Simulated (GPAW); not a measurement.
# X-ray absorption near the O K edge of CsLiMoO₄: what the core hole does

CsLiMoO₄ (space group F4̄3m, No. 216), a = 8.392 Å. The absorbing O atom has one Mo at 1.76 Å and one Li at 1.87 Å as nearest neighbours. The O K edge was computed with LDA in GPAW, from dipole transitions into the empty bands. Each line is drawn as a Gaussian of 0.9 eV full width that widens to 3.5 eV at 25 eV.

Both curves are for the same site and scaled to the same mean over the first 20 eV, so a change of the whole doesn't show. Each counts energy from its own lowest empty level, which the hole pulls down as well. On this axis features above it can thus move up, and out of the first few eV.

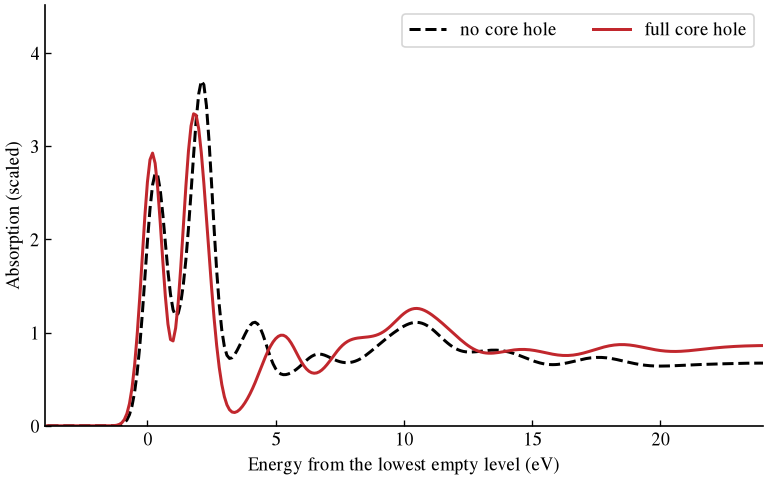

With the hole, the first 6 eV of the scaled curve hold 14 % less weight than without it. Point by point the curves differ by up to 33 % of the greatest height. With holes 5.9 Å apart the shape may not be converged with the size of the cell. Whether CsLiMoO₄ takes this structure at room conditions isn't tested here.

Measured cost of the runs behind these results (GPAW, LDA, CsLiMoO4, 7 atoms, cutoff 500 eV), all on 4 MPI ranks of Intel Xeon Platinum 8488C (Sapphire Rapids), shared host:

| run | k-mesh | spectrum's k-mesh | empty bands | core hole | wall time |
| --- | --- | --- | --- | --- | --- |
| SCF | 5×5×5 | – | – | – | 14 s |
| core-level spectrum | 5×5×5 | 5×5×5 | 96 | – | 38 s |
| core-level spectrum | 4×4×4 | 5×5×5 | 96 | FCH | 36 s |
